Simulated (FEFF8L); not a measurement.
# Fine structure above the Fe K edge of TiFe

TiFe (space group Pm3̄m, No. 221), with a = 2.976 Å. The EXAFS of the Fe atoms was computed with FEFF from the structure: scattering paths within 5.3 Å, amplitude factor 0.9. Left: the oscillations, weighted by k². Right: the size of their Fourier transform over k from 3 to 14.5 1/Å. Ticks at the foot mark the neighbours' distances.

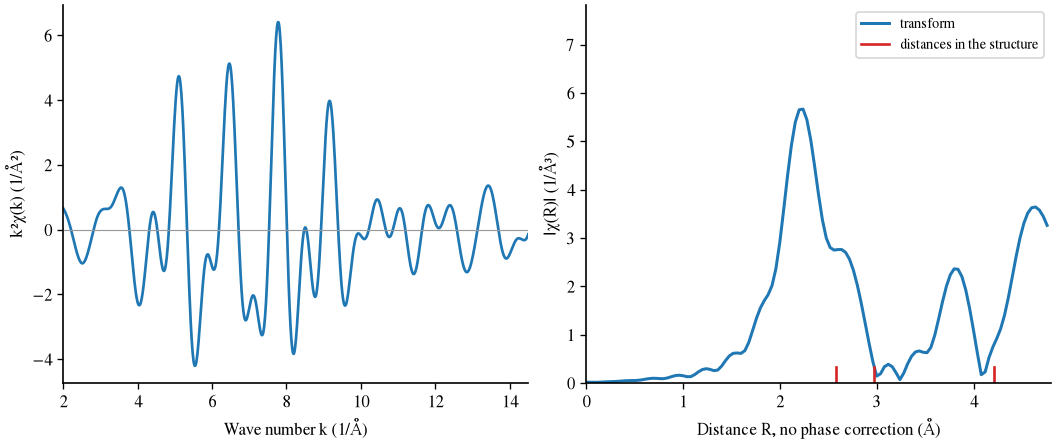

The nearest neighbours are eight Ti at 2.58 Å, six Fe at 2.98 Å and 12 Fe at 4.21 Å. The transform's peaks needn't stand at these distances: no phase correction is made, shells interfere, scattering over several neighbours adds peaks of its own, and a heavy neighbour alone can give two peaks. Thermal motion is put in for 20 K by a Debye model, whose Debye temperature of 400 K is assumed. As all pairs share one Debye temperature, stiff bonds come out too soft and soft ones too stiff.

Cost of the run (FEFF8L, EXAFS paths, TiFe, core hole full): 21 s of wall time on 1 thread of Arm Neoverse N1, shared host.
